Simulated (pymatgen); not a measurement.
# Powder pattern of TbMnO₃

TbMnO₃ is orthorhombic, space group Pnma (No. 62). The neutron powder pattern was calculated from the crystal structure from 2° to 40° for neutrons of 1.225 Å (kinematic theory, the nuclei alone scatter, B factors of 0.5 to 1.2 Å²). Lines under 1 % of the strongest are left out.

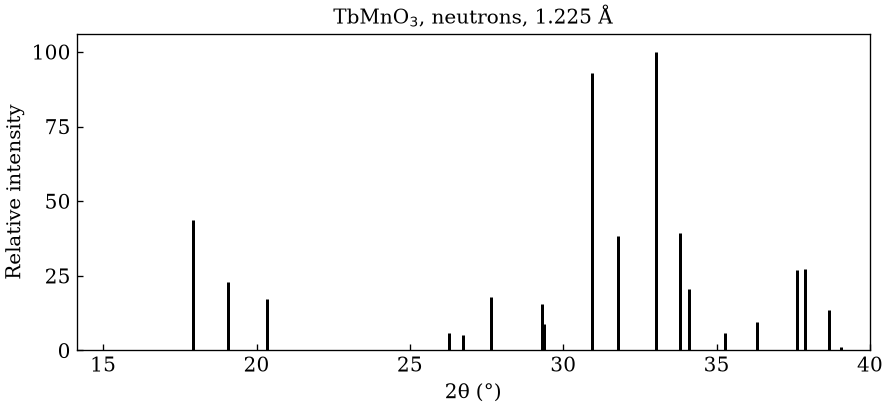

## Questions

1. What d belongs to the highest line, at 2θ = 33.02°?
2. Where would the line at 33.80° stand with neutrons of 1.8 Å?

## Answers

1. d = λ / (2 sin θ) = 1.2250 / (2 × sin 16.510°) = 2.155 Å; the planes are (022).
2. The spacing stays at 2.107 Å, so sin θ = 1.8 / (2 × 2.107) = 0.4271 and 2θ = 50.6°.

Measured cost: 1.2 s on 1 thread of Arm Neoverse V2, shared host (pymatgen, neutron powder pattern, TbMnO3).
